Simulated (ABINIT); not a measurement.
# MgO (P6_3/mmc): G0W0 with ABINIT, start to end

Wanted: ground state, empty states, screening and self-energy for MgO (P6_3/mmc).

Program: ABINIT 10.8.3. Level of theory: PBEsol and many-body steps on it, plane waves. Results are calculated unless marked as measured.

### Step 1. Starting point

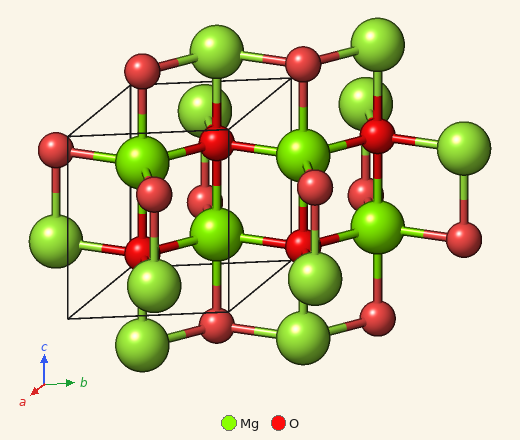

The starting structure, seen from a free direction (magnesium green, oxygen red). 1×2×1 cells are drawn. Some periodic images of atoms are drawn too.

The cell and positions are those that the Materials Project relaxed with its own functionals (PBE, PBE+U or r2SCAN), kept fixed. This is not the form that MgO usually takes at ambient conditions.

### Step 2. Ground state

This step: ABINIT 10.8.3; DFT, PBEsol, plane waves, norm-conserving pseudopotentials.

The ground-state density comes first.

run.abi

```
acell 3*1.0 Angstrom
rprim 
  3.486377862706 0.000000000024 0.000000000000
  -1.743188931373 3.019291796283 0.000000000000
  0.000000000000 0.000000000000 4.178041220000
ntypat 2
znucl 12 8
natom 4
typat 1 1 2 2
xred 
  0.666666666667 0.333333333333 0.750000000000
  0.333333333333 0.666666666667 0.250000000000
  0.666666666667 0.333333333333 0.250000000000
  0.333333333333 0.666666666667 0.750000000000
pp_dirpath "pseudos"
pseudos "Mg.upf, O.upf"
ecut 38
ngkpt 6 6 6
nshiftk 1
shiftk 0 0 0
kptopt 1
chksymbreak 0
nband 22
occopt 1
tolvrs 1e-10
nstep 60
prtwf 0
indata_prefix "in"
outdata_prefix "out"
tmpdata_prefix "tmp"
```

Started as:

```sh
> OMP_NUM_THREADS=1 mpirun -n 4 abinit run.abi > log
```

Numbers of over 12 decimals in the logs are rounded to 6 here.

Output:

```text
.Version 10.8.3 of ABINIT. v10.8.2 released Aug 2026.

 Symmetries : space group P6_3/m m c (#194); Bravais hP (primitive hexag.)
================================================================================
 Values of the parameters that define the memory need of the present run
     intxc =       0    ionmov =       0      iscf =       7    lmnmax =       5
     lnmax =       5     mgfft =      45  mpssoang =       3    mqgrid =    3001
     natom =       4  nloc_mem =       1    nspden =       1   nspinor =       1
    nsppol =       1      nsym =      24    n1xccc =    2501    ntypat =       2
    occopt =       1   xclevel =       2
-    mband =          22        mffmem =           1         mkmem =           7
       mpw =        3336          nfft =       72000          nkpt =          28
================================================================================
  Rough estimation (10% accuracy) of disk space for files :
================================================================================

--------------------------------------------------------------------------------
------------- Echo of variables that govern the present computation ------------
--------------------------------------------------------------------------------
 -outvars: echo values of preprocessed input variables --------
            acell      1.8897261259E+00  1.8897261259E+00  1.8897261259E+00 Bohr

      chksymbreak           0
             ecut      3.80000000E+01 Hartree
-          fftalg         312

              ixc     -116133
              kpt      0.00000000E+00  0.00000000E+00  0.00000000E+00
                       1.66666667E-01  0.00000000E+00  0.00000000E+00
                       3.33333333E-01  0.00000000E+00  0.00000000E+00
                       5.00000000E-01  0.00000000E+00  0.00000000E+00
                       1.66666667E-01  1.66666667E-01  0.00000000E+00
                       3.33333333E-01  1.66666667E-01  0.00000000E+00
                       3.33333333E-01  3.33333333E-01  0.00000000E+00
                       0.00000000E+00  0.00000000E+00  1.66666667E-01
                       1.66666667E-01  0.00000000E+00  1.66666667E-01
   [... 17 further rows ...]
                       3.33333333E-01  1.66666667E-01  5.00000000E-01
                       3.33333333E-01  3.33333333E-01  5.00000000E-01
         kptrlatt        6    0    0      0    6    0      0    0    6
          kptrlen      3.95297960E+01
P           mkmem           7
            natom           4
            nband          22
            ngfft          40      40      45
             nkpt          28
            nstep          60
             nsym          24
           ntypat           2
              occ      2.000000  2.000000  2.000000  2.000000  2.000000  2.000000
                       2.000000  2.000000  2.000000  2.000000  2.000000  2.000000
                       2.000000  2.000000  2.000000  2.000000  0.000000  0.000000
                       0.000000  0.000000  0.000000  0.000000
            prtwf           0
            rprim      3.4863778627E+00  2.4000000000E-11  0.0000000000E+00
[...]
spgroup         194

           tolvrs      1.00000000E-10

             xred      6.6666666667E-01  3.3333333333E-01  7.5000000000E-01
[...]
znucl       12.00000    8.00000

================================================================================

 chkinp: Checking input parameters for consistency.

================================================================================
== DATASET  1 ==================================================================
-   mpi_nproc: 4, omp_nthreads: 1 (-1 if OMP is not activated)

--- !DatasetInfo
iteration_state: {dtset: 1, }
dimensions: {natom: 4, nkpt: 28, mband: 22, nsppol: 1, nspinor: 1, nspden: 1, mpw: 3336, }
cutoff_energies: {ecut:  38.0, pawecutdg:  -1.0, }
electrons: {nelect:   3.20000000E+01, charge:   0.00000000E+00, occopt:   1.00000000E+00, tsmear:   1.00000000E-02, }

 Real(R)+Recip(G) space primitive vectors, cartesian coordinates (Bohr,Bohr^-1):
 R(1)=  6.5882993  0.0000000  0.0000000  G(1)=  0.1517842  0.0876327  0.0000000
 R(2)= -3.2941497  5.7056346  0.0000000  G(2)=  0.0000000  0.1752653  0.0000000
 R(3)=  0.0000000  0.0000000  7.8953536  G(3)=  0.0000000  0.0000000  0.1266568
 Unit cell volume ucvol=  2.9678973E+02 bohr^3
 Angles (23,13,12)=  9.00000000E+01  9.00000000E+01  1.20000000E+02 degrees

 getcut: wavevector=  0.0000  0.0000  0.0000  ngfft=  40  40  45
         ecut(hartree)=     38.000   => boxcut(ratio)=   2.00828

--- Pseudopotential description ------------------------------------------------
- Mg Generated using ONCVPSP code by D. R. Hamann
- 12.00000  10.00000  180301                  znucl, zion, pspdat
12 -116133 1 -1 1510                          pspcod,pspxc,lmax,lloc,mmax
     nproj     2     2     0
  pspatm : epsatm=    9.18226799
         --- l  ekb(1:nproj) -->
[...]
pspatm: atomic psp has been read  and splines computed

- O Generated using ONCVPSP code by D. R. Hamann
-  8.00000   6.00000  180301                  znucl, zion, pspdat
12 -116133 2 -1 936                           pspcod,pspxc,lmax,lloc,mmax
     nproj     2     2     1
  pspatm : epsatm=    6.22910120
[...]
solver: {iscf: 7, nstep: 60, nline: 4, wfoptalg: 0, }
tolerances: {tolvrs: 1.00E-10, }

     iter   Etot(hartree)      deltaE(h)  residm     vres2
 ETOT  1  -151.50405537848    -1.515E+02 9.926E-02 8.600E+02
 ETOT  2  -151.52930806247    -2.525E-02 3.315E-02 8.806E+02
 ETOT  3  -151.81036137921    -2.811E-01 7.117E-03 1.376E+01
 ETOT  4  -151.81396356773    -3.602E-03 3.863E-03 2.250E-01
 ETOT  5  -151.81397188777    -8.320E-06 1.876E-03 2.854E-02
 ETOT  6  -151.81397562401    -3.736E-06 7.936E-04 5.696E-04
 ETOT  7  -151.81397569738    -7.336E-08 4.352E-04 2.314E-05
 ETOT  8  -151.81397570536    -7.986E-09 1.585E-04 7.724E-07
 ETOT  9  -151.81397570547    -1.055E-10 9.658E-05 2.171E-08
 ETOT 10  -151.81397570547    -2.302E-12 4.130E-05 5.084E-11

 At SCF step   10       vres2   =  5.08E-11 < tolvrs=  1.00E-10 =>converged.

 Cartesian components of stress tensor (hartree/bohr^3)
  sigma(1 1)=  1.08268071E-05  sigma(3 2)=  0.00000000E+00
  sigma(2 2)=  1.08268071E-05  sigma(3 1)=  0.00000000E+00
  sigma(3 3)= -6.22107102E-06  sigma(2 1)= -2.90996704E-15

--- !ResultsGS
iteration_state: {dtset: 1, }
comment   : Summary of ground state results
lattice_vectors:
- [  6.5882993,   0.0000000,   0.0000000, ]
- [ -3.2941497,   5.7056346,   0.0000000, ]
- [  0.0000000,   0.0000000,   7.8953536, ]
lattice_lengths: [   6.58830,    6.58830,    7.89535, ]
lattice_angles: [ 90.000,  90.000, 120.000, ] # degrees, (23, 13, 12)
lattice_volume:   2.9678973E+02
convergence: {deltae: -2.302E-12, res2:  5.084E-11, residm:  4.130E-05, diffor: null, }
etotal    :  -1.51813976E+02
entropy   :   0.00000000E+00
fermie    :   1.17245496E-01
cartesian_stress_tensor: # hartree/bohr^3
- [  1.08268071E-05,  -2.90996704E-15,   0.00000000E+00, ]
- [ -2.90996704E-15,   1.08268071E-05,   0.00000000E+00, ]
- [  0.00000000E+00,   0.00000000E+00,  -6.22107102E-06, ]
pressure_GPa:  -1.5135E-01
xred      :
- [  6.6667E-01,   3.3333E-01,   7.5000E-01, Mg]
- [  3.3333E-01,   6.6667E-01,   2.5000E-01, Mg]
- [  6.6667E-01,   3.3333E-01,   2.5000E-01,  O]
- [  3.3333E-01,   6.6667E-01,   7.5000E-01,  O]
cartesian_forces: # hartree/bohr
- [ -6.54272997E-27,  -7.55636859E-28,  -0.00000000E+00, ]
- [ -6.53634402E-27,  -7.54899473E-28,  -0.00000000E+00, ]
- [  3.92384991E-27,  -6.79557003E-27,  -0.00000000E+00, ]
- [  9.15522407E-27,   8.30610636E-27,  -0.00000000E+00, ]
force_length_stats: {min:   6.57979227E-27, max:   1.23616152E-26, mean:   8.34367234E-27, }

 Integrated electronic density in atomic spheres:
 ------------------------------------------------
 Atom  Sphere_radius  Integrated_density
[...]
4        2.00000          6.28818819
================================================================================

 ----iterations are completed or convergence reached----

 Mean square residual over all n,k,spin=   16.243E-08; max=  41.298E-06
 reduced coordinates (array xred) for    4 atoms
       0.666666666667      0.333333333333      0.750000000000
       0.333333333333      0.666666666667      0.250000000000
       0.666666666667      0.333333333333      0.250000000000
       0.333333333333      0.666666666667      0.750000000000
 rms dE/dt=  4.1023E-26; max dE/dt=  6.8932E-26; dE/dt below (all hartree)
    1       0.000000000000     -0.000000000000      0.000000000000
    2      -0.000000000000      0.000000000000      0.000000000000
    3      -0.000000000000      0.000000000000      0.000000000000
    4      -0.000000000000      0.000000000000      0.000000000000

 cartesian coordinates (angstrom) at end:
    1      1.743189     1.006431     3.133531
    2     -1.333e-11     2.012861     1.044510
    3      1.743189     1.006431     1.044510
    4     -1.333e-11     2.012861     3.133531

 cartesian forces (hartree/bohr) at end:
    1     -0.000000    -0.000000    -0.000000
    2     -0.000000    -0.000000    -0.000000
    3      0.000000    -0.000000    -0.000000
    4      0.000000     0.000000    -0.000000
 frms,max,avg= 5.0088078E-27 9.1552241E-27   0.000E+00  0.000E+00  0.000E+00 h/b

 cartesian forces (eV/Angstrom) at end:
    1     -0.000000    -0.000000    -0.000000
    2     -0.000000    -0.000000    -0.000000
    3      0.000000    -0.000000    -0.000000
    4      0.000000     0.000000    -0.000000
 frms,max,avg= 2.5756325E-25 4.7078055E-25   0.000E+00  0.000E+00  0.000E+00 e/A
 length scales=  1.889726125908  1.889726125908  1.889726125908 bohr
              =  1.000000000000  1.000000000000  1.000000000000 angstroms
 prteigrs : about to open file out_EIG
 Fermi (or HOMO) energy (hartree) =   0.11725   Average Vxc (hartree)=  -0.38883
 Eigenvalues (hartree) for nkpt=  28  k points:
 kpt#   1, nband= 22, wtk=  0.00463, kpt=  0.0000  0.0000  0.0000 (reduced coord)
  -2.52533   -2.52485   -1.31297   -1.31231   -1.31231   -1.31130   -1.31130   -1.31016
  -0.50020   -0.44763   -0.01707    0.05352    0.05352    0.08789    0.08789    0.11725
   0.24016    0.46315    0.56209    0.57485    0.57485    0.69077
 prteigrs : prtvol=0 or 1, do not print more k-points.

--- !EnergyTerms
iteration_state     : {dtset: 1, }
comment             : Components of total free energy in Hartree
kinetic             :  9.03904086914851E+01
hartree             :  4.83623006063439E+01
xc                  : -2.40618378479511E+01
Ewald energy        : -8.55100303193723E+01
psp_core            :  3.32332131985783E+00
local_psp           : -1.42727227706074E+02
non_local_psp       : -4.15909104497607E+01
total_energy        : -1.51813975705471E+02
total_energy_eV     : -4.13106873045955E+03
band_energy         : -2.71583739909690E+01

 Cartesian components of stress tensor (hartree/bohr^3)
  sigma(1 1)=  1.08268071E-05  sigma(3 2)=  0.00000000E+00
  sigma(2 2)=  1.08268071E-05  sigma(3 1)=  0.00000000E+00
  sigma(3 3)= -6.22107102E-06  sigma(2 1)= -2.90996704E-15

-Cartesian components of stress tensor (GPa)         [Pressure= -1.5135E-01 GPa]
- sigma(1 1)=  3.18535662E-01  sigma(3 2)=  0.00000000E+00
- sigma(2 2)=  3.18535662E-01  sigma(3 1)=  0.00000000E+00
- sigma(3 3)= -1.83030228E-01  sigma(2 1)= -8.56141862E-11

== END DATASET(S) ==============================================================
================================================================================

 -outvars: echo values of variables after computation  --------
           etotal     -1.5181397571E+02
            nband          22
             nkpt          28
          spgroup         194
 [... the other variables as echoed above ...]

 Calculation completed.
```

Wall time 18 s (4 MPI ranks of Arm Neoverse V2, shared host); peak memory 0.32 GiB; 73 s of CPU time.

This step gave:

* total energy: -4131.0687 eV
* gap: 3.345 eV
* k of the valence top: 0, 0, 0
* k of the conduction bottom: 0, 0, 0
* least direct gap: 3.345 eV
* pressure: -0.1514 GPa

The gap is direct, at Γ.

The cutoff was set for levels, not for stress, so the pressure can be off by some GPa.

(Continued in part 2 of 3.)

[Paths, hosts, dates, memory and timing lines, banners, echoed tables and standing remarks are left out of the program output.]

[Logs are printed without paths, hosts, clocks, repeated set-up lines and the standing remarks that a program may print on its own settings, such as how far it seeks lower states.]

[Runs of the session that timed out or met a known fault of the program may be left out.]

[Hosts, paths, dates, database ids (printed as entryN), source tags and the programs' standing remarks are cut or masked in the printed files.]

[G0W0 gaps are taken among the corrected bands and points alone; a level outside them can change the order at an edge.]

[Where the unnamed code stands beside ABINIT at settings called matched, ABINIT's density can come from a denser mesh and the files from another edition; pairs whose starting gaps differed by over 0.03 eV were left out, so agreement reads better than it is.]
